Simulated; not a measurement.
# GdSe₂: which moments are parallel?

GdSe₂ in the tetragonal space group P4/nmm. Collinear spins, PBEsol+U. Red arrows stand for moments up, blue ones for moments down; the arrows' direction in space is only a way to draw them. Other atoms are drawn small. Thin lines mark a cell that repeats in the calculation.

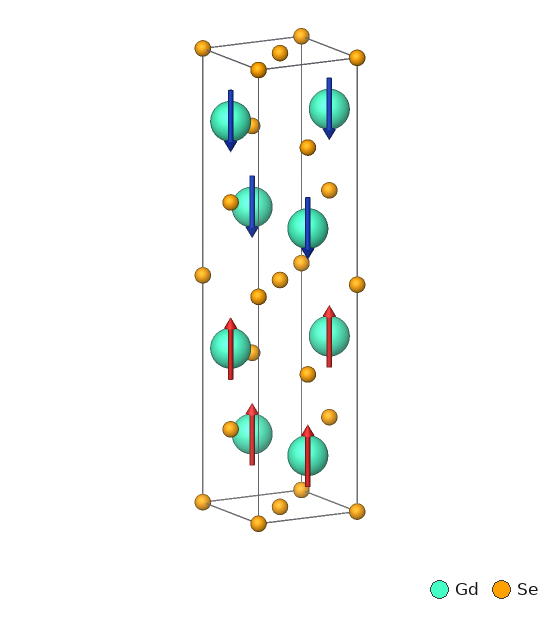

The Gd atoms carry 7.03 μB each, as the program attributes them to the atoms. Counted once each, as many moments point up as down, so the order is antiferromagnetic; the picture shows some atoms more than once. Seen from any one Gd atom, all four Gd at 4.09 Å are parallel; all four Gd at 4.77 Å are parallel; all four Gd at 5.43 Å are antiparallel. One run doesn't tell whether another order has a lower energy.

The run (SCF, PBEsol+U, spin-polarised, GdSe2, 12 atoms, k-mesh 8×8×2, cutoff 420 eV) took 48 s on 4 threads of Arm Neoverse V1, shared host.
